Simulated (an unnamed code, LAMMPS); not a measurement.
# Amorphous Al2O3 (175 atoms): a short ab initio trajectory

Aim: follow amorphous Al2O3 (175 atoms) for a short time with forces from DFT, then look at structure and electrons in the last frame.

Calculated with the unnamed code; Kohn-Sham DFT, RPBE, PAW (set soft_2), plane waves.

**Experiments to compare with.** The density of powdered alumina glass made by anodizing aluminium was measured with a helium pycnometer at room temperature (“Structure of alumina glass”, 2022, PMC8752723): density 3.05 g/cm³; number of O about Al 4.73 (by 27Al MAS NMR).

## 1. The starting structure

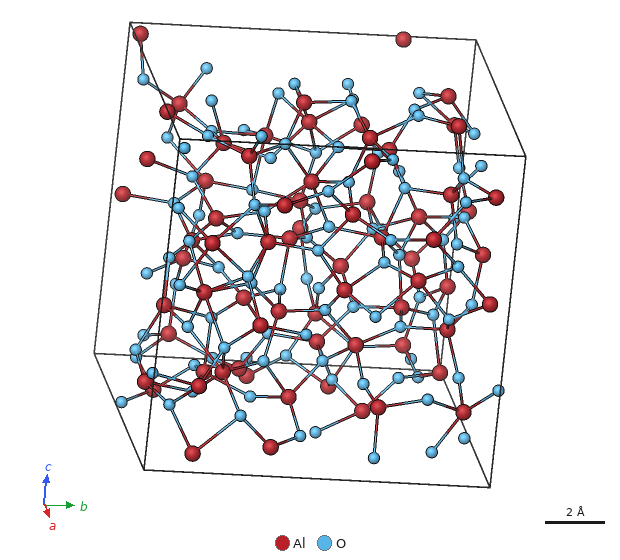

Start, viewed slightly off an axis; aluminium red, oxygen blue. Bonds to atoms that aren't drawn are left out. Some periodic images of atoms are drawn too.

The cell holds 175 atoms: 70 Al and 105 O. Cell: a = 12.116 Å, b = 12.116 Å, c = 12.116 Å, α = 90.0°, β = 90.0°, γ = 90.0°. 175 atoms (70 Al, 105 O) placed at random at 3 g/cm³, melted at 5000 K for 10 ps at fixed volume with the Morse and Coulomb pair potential with partial charges (Pedone, Malavasi, Menziani, Cormack and Segre, J. Phys. Chem. B 110, 11780 (2006)). Quenched from 5000 K to 300 K at 50 K/ps and fixed volume, held 10 ps at zero pressure.

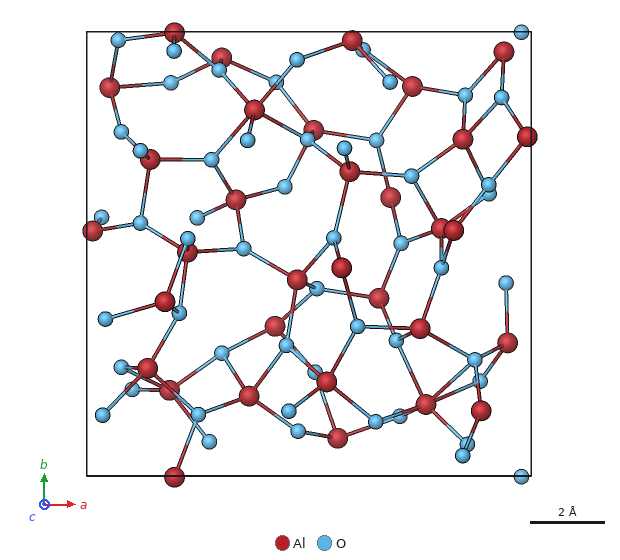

A slice 6 Å thick through the middle of the cell. Bonds to atoms that aren't drawn are left out.

Before any run, some limits are plain. The quench rate of 50 K/ps is orders of magnitude faster than experiment, which tends to freeze in extra defects. The starting topology of bonds comes from the classical model. Sampling is at Γ alone, for a cell whose shortest periodic width is 12 Å.

## 2. Dynamics started at 300 K

A Nosé–Hoover thermostat steers the temperature while disturbing the dynamics little. The time step is 1.0 fs.

File input.yaml:

```yaml
crystal:
  lattice:
    - [12.11643, 0.0, 0.0]
    - [0.0, 12.11643, 0.0]
    - [0.0, 0.0, 12.11643]
  atoms:
    - { symbol: Al, position: [0.19202, 0.66323, 0.79356] }
    - { symbol: Al, position: [0.14297, 0.71208, 0.54516] }
    - { symbol: Al, position: [0.76334, 0.16082, 0.4618] }
    - { symbol: Al, position: [0.84648, 0.75763, 0.55763] }
    [... 165 atom lines left out ...]
    - { symbol: O, position: [0.30412, 0.27642, 0.38203] }
    - { symbol: O, position: [0.45366, 0.76374, 0.93629] }
    - { symbol: O, position: [0.45498, 0.14592, 0.70272] }
    - { symbol: O, position: [0.78215, 0.47744, 0.05148] }
    - { symbol: O, position: [0.44946, 0.2938, 0.53729] }
    - { symbol: O, position: [0.51792, 0.42158, 0.39883] }
kpoints:
  mp_grid: { grid: [1, 1, 1] }
hamiltonian:
  xc: rpbe
scf:
  occupations: { method: gaussian, width: 0.025 }
output:
  forces: true
md:
  timestep: 1.0
  n_steps: 84
  ensemble: nvt_nose_hoover
  temperature: 300
  initial_velocities: maxwell_boltzmann
  seed: 2622
```

On the command line:

```sh
dft run input.yaml --threads 4 --pin off --max-ram 8192MiB --backend cpu --events-out ev --progress --plain --runs-dir out
```

It took 17 min on 4 threads of Intel Xeon Platinum 8259CL at 2.50GHz (Skylake/Cascade Lake), shared host; peak memory 3 GiB.

The program notes that it switched symmetry off.

The trajectory, sampled:

```csv
time (fs),T (K),potential (meV/atom),conserved (meV/atom)
0.0,300,0.0,0.00
6.0,396,-12.4,-0.06
11.0,457,-20.3,-0.08
17.0,431,-17.3,-0.04
22.0,411,-15.1,-0.03
28.0,431,-18.2,-0.05
34.0,441,-20.3,-0.06
39.0,409,-17.0,-0.04
45.0,391,-15.6,-0.03
50.0,430,-21.4,-0.06
56.0,432,-22.7,-0.06
62.0,408,-20.6,-0.04
67.0,420,-22.9,-0.07
73.0,407,-22.1,-0.05
78.0,406,-22.7,-0.06
84.0,404,-23.2,-0.06
```

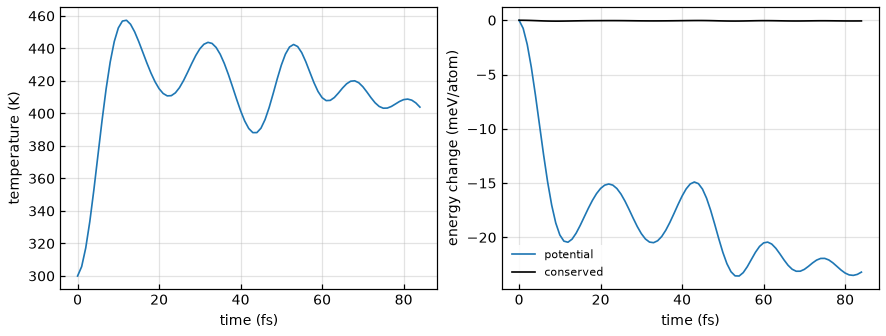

Temperature and energies against time.

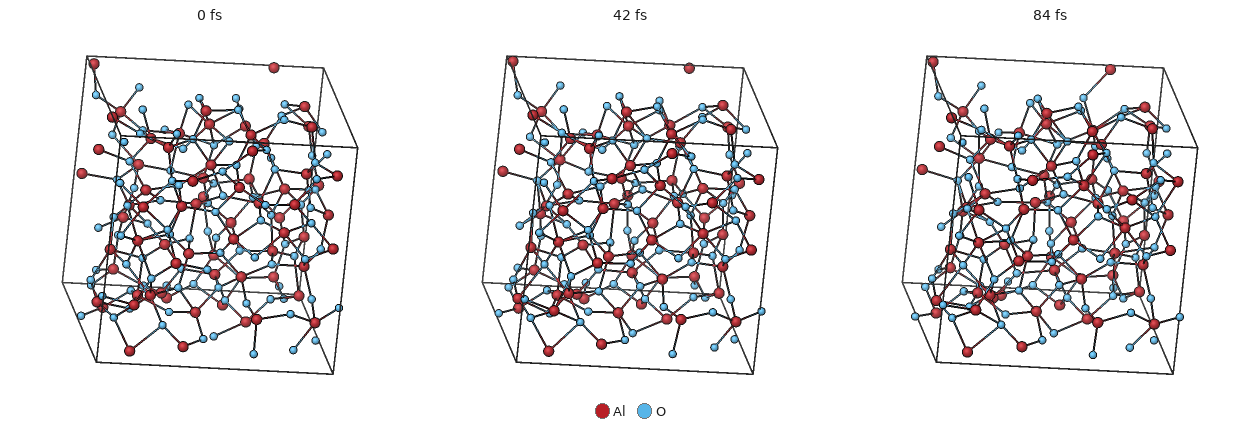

3 frames of the run. Bonds to atoms that aren't drawn are left out.

Mean square displacement from the first frame to the last: Al 0.051 Å², O 0.061 Å².

Mean square displacement against time lag:

```csv
time lag (fs),Al (Å²),O (Å²)
1.0,3.7e-5,6.5e-5
4.0,6.0e-4,0.00103
7.0,0.00179,0.00308
11.0,0.00421,0.00710
12.0,0.00494,0.00826
16.0,0.00816,0.0132
19.0,0.0108,0.0169
23.0,0.0143,0.0215
26.0,0.0168,0.0245
30.0,0.0200,0.0278
31.0,0.0208,0.0285
35.0,0.0237,0.0311
38.0,0.0258,0.0329
42.0,0.0284,0.0351
```

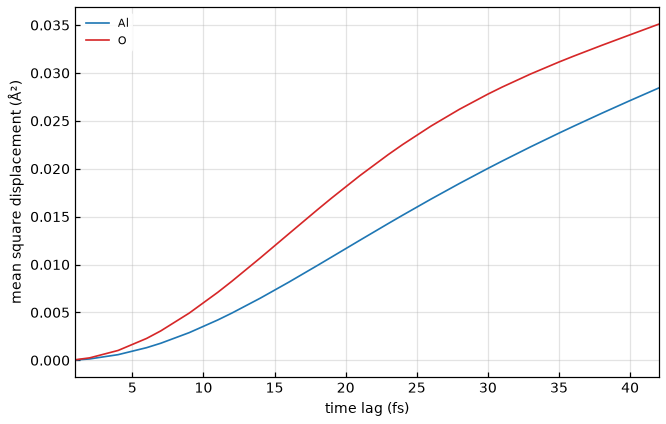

Mean square displacement, plotted against time lag.

Over the second half of 84 fs the temperature averages 413 K with swings of 14 K r.m.s. The conserved energy stays within 0.08 meV/atom. From first frame to last O has the largest mean square displacement, 0.061 Å² at the end; the farthest move is 0.61 Å. The mean temperature of 413 K lies well off the 300 K of the input, so the thermostat hasn't yet brought the run to equilibrium. The count of bonds goes from 312 in the first frame to 328 in the last, by one set of cutoffs: 1 pairs passed out of them and 17 came within. The run spans 0.08 ps, too short for its means to be equilibrium values.

## 3. Structure statistics late in the run

The g(r) is a mean over the second half; what follows it is taken at the last frame.

Density 3.33 g/cm³, 10.16 Å³ an atom.

Mean of 16 frames. Pair distribution functions g(r), in bins of 0.2 Å:

```csv
r (Å),total,O-O,O-Al,Al-Al
1.60,0.34,0.00,0.70,0.00
1.80,3.29,0.00,6.87,0.00
2.00,0.69,0.00,1.45,0.00
2.20,0.15,0.02,0.29,0.00
2.40,0.37,0.76,0.16,0.10
2.60,1.03,2.31,0.19,0.65
2.80,1.43,2.86,0.30,1.57
3.00,1.34,2.02,0.45,2.51
3.20,1.09,0.97,0.77,2.34
3.40,0.96,0.57,1.09,1.44
3.60,0.91,0.62,1.19,0.75
3.80,0.91,0.51,1.29,0.63
4.00,0.97,0.56,1.38,0.66
4.20,1.04,0.55,1.54,0.57
4.40,1.02,0.74,1.38,0.56
4.60,1.04,1.14,1.00,0.95
4.80,0.96,1.24,0.75,0.94
5.00,1.03,1.50,0.63,1.18
5.20,1.02,1.40,0.64,1.33
5.40,0.95,1.19,0.73,1.04
5.60,1.06,1.15,0.91,1.34
5.80,0.98,0.90,0.99,1.15
6.00,0.94,0.69,1.14,0.89
```

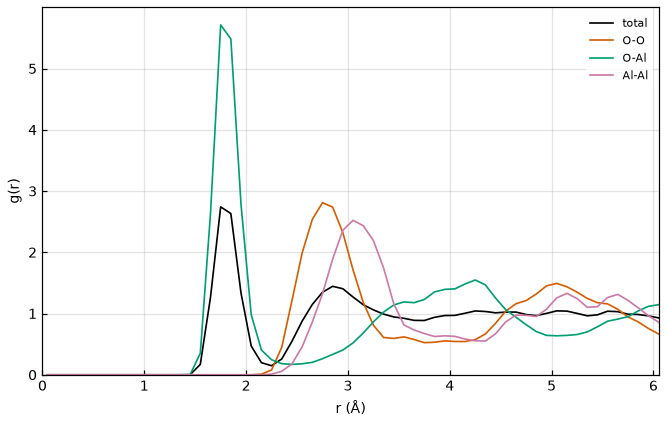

Pair distribution functions, lightly smoothed.

Bonds by pair of elements; cutoffs follow the first minimum of g(r), held within bounds set by covalent radii, and pairs that aren't listed don't count as bonded:

```csv
pair A-B,cutoff (Å),bonds,mean length (Å),spread (Å),shortest (Å),B about A,A about B
O-Al,2.43,328,1.85,0.133,1.63,3.12,4.69
```

How many atoms have how many bonded neighbours:

```csv
element,mean,2,3,4,5,6
Al,4.69,0,0,30,32,8
O,3.12,8,77,19,1,0
```

Bond angles (no mean is given where the spread exceeds 20°):

```csv
angle,count,mean (°),spread (°)
O-Al-O,620,-,-
Al-O-Al,363,114,18.9
```

Oxygen atoms by the number of network formers (Si, P, Ge, B, Al, As, Ga) bound to them:

```csv
network formers bound to O,O atoms,per cent
0,0,0
1,0,0
2,8,7.6
3,77,73.3
4,19,18.1
5,1,1
```

Network units: each former by its oxygen neighbours and how many of them bridge to another former:

```csv
former,O neighbours,bridging O,atoms
Al,4,4,30
Al,5,5,32
Al,6,6,8
```

Bond length by coordination (bonds to H left out):

```csv
element,coordination,atoms,mean bond length (Å)
Al,4,30,1.76
Al,5,32,1.89
Al,6,8,1.93
O,2,8,1.73
O,3,77,1.82
O,4,19,1.95
O,5,1,2.04
```

Rings of the network by King's shortest-path rule, up to 12 atoms, one path for each pair of neighbours; H, halogens, alkali and alkaline-earth atoms are left out, and the last column divides by all other atoms, bonded or not:

```csv
ring size (atoms),rings,per network atom
4,65,0.371
6,139,0.794
8,167,0.954
10,12,0.069
```

For some of the pairs, g(r) has its first main peak near 2.8 Å (O-O) and 1.8 Å (O-Al). Counting bonds as in the table, 46 % of Al atoms have 5 and 73 % of O atoms have 3 bonded neighbours. 8 % of the oxygens bridge two formers (Al) and 0 % are non-bridging; 73 % join three; 18 % join four; 1 % join five. The commonest Al unit has 5 oxygens, 5 of them shared with other formers (32 of 70 atoms). Bonds at O atoms with 2 neighbours average 1.73 Å, against 1.95 Å at those with 4. Rings of 8 atoms are the most common (44 % of those counted); sizes run from 4 to 10.

## 4. Single point at the last frame

The last frame is solved again with fuller output, to read the electronic structure of a thermally displaced geometry.

File input.yaml:

```yaml
crystal:
  lattice:
    - [12.11643, 0.0, 0.0]
    - [0.0, 12.11643, 0.0]
    - [0.0, 0.0, 12.11643]
  atoms:
    - { symbol: Al, position: [0.23038, 0.68972, 0.78957] }
    - { symbol: Al, position: [0.14022, 0.72351, 0.54326] }
    - { symbol: Al, position: [0.76452, 0.16502, 0.45373] }
    - { symbol: Al, position: [0.83875, 0.76045, 0.57695] }
    [... 165 atom lines left out ...]
    - { symbol: O, position: [0.2847, 0.28918, 0.38363] }
    - { symbol: O, position: [0.47129, 0.75888, 0.93858] }
    - { symbol: O, position: [0.45322, 0.14732, 0.70972] }
    - { symbol: O, position: [0.77217, 0.47573, 0.04253] }
    - { symbol: O, position: [0.43716, 0.28501, 0.52505] }
    - { symbol: O, position: [0.50345, 0.44039, 0.3896] }
kpoints:
  mp_grid: { grid: [1, 1, 1] }
hamiltonian:
  xc: rpbe
scf:
  occupations: { method: gaussian, width: 0.025 }
output:
  forces: true
  stress: true
  populations: true
  dos:
    method: { smearing: { sigma: 0.1 } }
    de: 0.1
    projected: { site_lists: { Al: [Al], O: [O] } }
  eigenvalues: true
  write_density: true
  write_potential: true
  volumetric_format: npy
  elf: true
```

The job ended after 41 s (4 threads; peak memory 2.8 GiB; 2.6 min of CPU time).

The run gave:

* free energy: -97809.7909 eV
* free energy per atom: -558.9131 eV/atom
* SCF cycles: 10
* pressure: 14.01 GPa
* r.m.s. force component: 0.8445 eV/Å
* longest force: 3.368 eV/Å
* Fermi energy: 8.255 eV
* gap (highest filled to lowest empty level): 3.861 eV
* spilling of the projection: 0.008471

Neighbours are counted within 2.43 Å (O-Al), the cutoffs taken from the dynamics.

Length of the force by element and coordination:

```csv
element,coordination,atoms,mean length of the force (eV/Å),spread,least,most
Al,all,70,1.42,0.606,0.428,2.73
Al,4,30,1.56,0.548,0.428,2.41
Al,5,32,1.28,0.606,0.435,2.73
Al,6,8,1.48,0.680,0.713,2.48
O,all,105,1.27,0.601,0.178,3.37
O,2,8,1.06,0.560,0.178,2.01
O,3,77,1.29,0.629,0.243,3.37
O,4,19,1.28,0.474,0.757,2.79
O,5,1,0.694,0,0.694,0.694
```

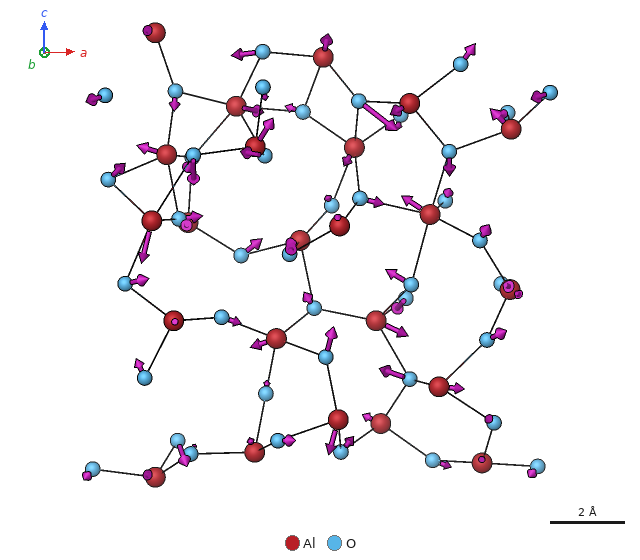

Forces as arrows; the longest in the cell is 3.37 eV/Å. Drawn is a slice 4 Å thick, seen along the normal of the ac plane. Bonds to atoms that aren't drawn are left out.

Löwdin charges by element and coordination (they lack the spilled electrons, 0.041 e an atom on average):

```csv
element,coordination,atoms,mean charge (e),spread,least,most
Al,all,70,1.36,0.0351,1.29,1.43
Al,4,30,1.39,0.0306,1.32,1.43
Al,5,32,1.35,0.0193,1.32,1.39
Al,6,8,1.33,0.0232,1.29,1.36
O,all,105,-0.841,0.0193,-0.883,-0.793
O,2,8,-0.859,0.0193,-0.883,-0.834
O,3,77,-0.845,0.0152,-0.876,-0.798
O,4,19,-0.820,0.0149,-0.841,-0.793
O,5,1,-0.797,0,-0.797,-0.797
```

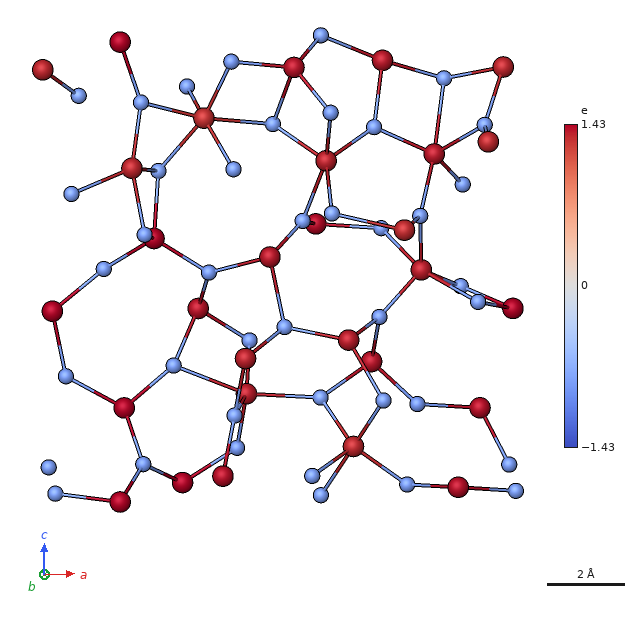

Atoms coloured by Löwdin charge. Drawn is a slice 4 Å thick, seen along the normal of the ac plane. Bonds to atoms that aren't drawn are left out.

States in the cell by windows of 1 eV, zero at the Fermi level; the larger projections on atomic orbitals stand beside the total:

```csv
from (eV),to (eV),total,O p,Al p,Al s
-10,-9,7.2,5.4,0.5,1.1
-9,-8,58.4,44.1,4.5,8.3
-8,-7,71.0,54.7,8.7,5.4
-7,-6,90.1,72.7,11.4,3.1
-6,-5,101.8,87.7,9.5,1.8
-5,-4,115.2,105.0,6.4,1.1
-4,-3,115.9,109.3,3.5,0.6
-3,-2,68.4,65.5,1.4,0.2
-2,-1,2.2,2.1,0.0,0.0
-1,1,0.0,0.0,0.0,0.0
1,2,1.9,0.1,0.1,1.1
2,3,0.1,0.0,0.0,0.1
3,4,12.0,2.0,3.9,2.9
4,5,29.1,4.8,13.0,4.8
```

Between -22 and -10 eV lie 210 more states.

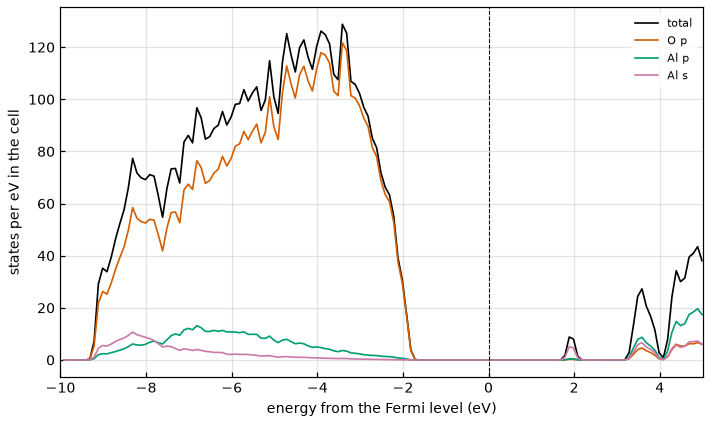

Total and projected density of states, with the broadening of the input.

The levels nearest the highest filled one (over half full), pooled over k-points and spins:

```csv
level less the highest filled one (eV),occupation
-0.279,2
-0.253,2
-0.185,2
-0.126,2
-0.0723,2
0,2
3.86,0
5.34,0
5.44,0
5.49,0
5.56,0
5.67,0
```

Mean Löwdin charges: Al +1.36, O -0.84 e (they miss 0.85 % of the electrons, so they add up to more than the cell's charge). The largest share in the top eV of filled states is O p (97 % of the projected weight), and in the lowest eV of empty states Al s (60 % of the projected weight).

## 5. Outcome

```json
{"mean temperature, second half": "413 K", "temperature swing, second half": "13.61 K", "slope of the conserved energy against time, by least squares": "-0.1867 meV/atom/ps", "free energy per atom": "-558.9131 eV/atom", "pressure": "14.01 GPa", "r.m.s. force component": "0.8445 eV/Å", "gap (highest filled to lowest empty level)": "3.861 eV", "wall time of the 2 DFT runs": "18 min"}
```

**Reading.** Over the second half of 84 fs the temperature averages 413 K with swings of 14 K r.m.s. The conserved energy stays within 0.08 meV/atom. The mean temperature of 413 K lies well off the 300 K of the input, so the thermostat hasn't yet brought the run to equilibrium. The count of bonds goes from 312 in the first frame to 328 in the last, by one set of cutoffs: 1 pairs passed out of them and 17 came within. The run spans 0.08 ps, too short for its means to be equilibrium values. Counting bonds as in the table, 46 % of Al atoms have 5 and 73 % of O atoms have 3 bonded neighbours. 8 % of the oxygens bridge two formers (Al) and 0 % are non-bridging; 73 % join three; 18 % join four; 1 % join five.

The highest filled and lowest empty levels differ by 3.86 eV (at Γ alone); a semilocal functional tends to put such gaps too low. In a disordered cell it changes from sample to sample, and tail or defect levels can set it.

Caveats: The network of bonds at the start is that of the classical potential that made the cell; in DFT 1 of its 312 bonded pairs passed out of the cutoffs and 17 came within them. The classical run held zero pressure, yet DFT finds 14 GPa in this frame, which points to a density or bond lengths far off those of this functional.

Calculation beside experiment:

```csv
quantity,measured,this cell,difference,method of the measurement
density,3.05 g/cm³,3.33 g/cm³,+9.2 %,mass density measurement
number of O about Al,4.73,4.69,-0.9 %,27Al MAS NMR
```

The cell differs from the measured neighbour counts by up to 0.9 % and density by up to 9.2 %. The density was fixed when the cell was made, not found by DFT. The network comes from the model that made the cell; in DFT 1 of its 312 bonded pairs passed out of the cutoffs and 17 came within them. Our coordination numbers hang on a cutoff, and experiments count neighbours in their own ways.

[Logs are printed without paths, hosts, clocks, repeated set-up lines and the standing remarks that a program may print on its own settings, such as how far it seeks lower states.]

[Hosts, paths, dates, database ids (printed as entryN), source tags and the programs' standing remarks are cut or masked in the printed files.]
